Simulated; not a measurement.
# Relaxation around an F vacancy in LiNbF₆

An F vacancy in LiNbF₆, a crystal with space group R3̄: charge state −1, in a supercell of 63 atoms. The atoms were relaxed with PBEsol.

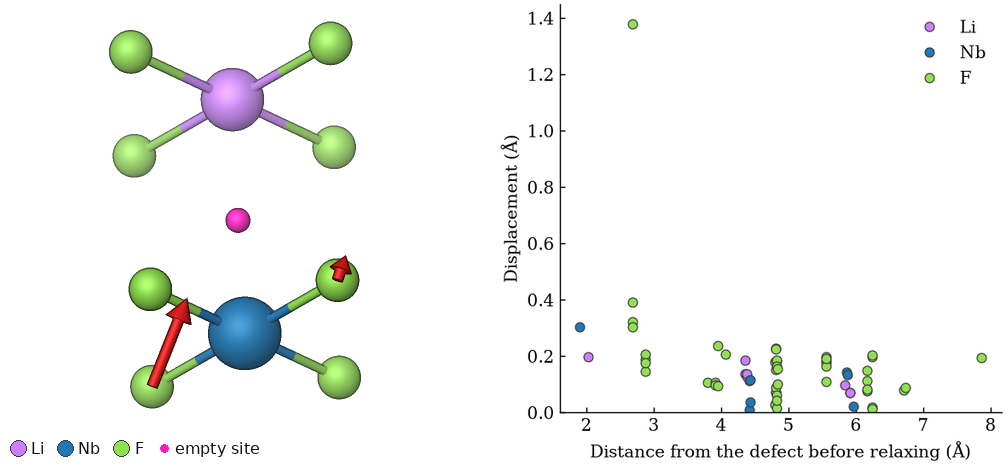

Left: the surroundings of the defect before relaxing, with arrows that show the displacements. Right: how far each atom moves.

The nearest neighbours of the empty site are one Nb and one Li. Their distance from it grows from 1.97 to 2.15 Å on average. One F from farther out comes as near as that, 1.34 Å away. The largest displacement is 1.38 Å; beyond 5.6 Å, half the shortest distance between a defect and its periodic image, no atom moves by more than 0.21 Å.

Measured cost: 9.1 min on 4 threads of Arm Neoverse V1, shared host (relaxation of atoms, PBEsol, Li8Nb8F47, 63 atoms, charge -1, k-mesh 1×1×1, cutoff 420 eV).
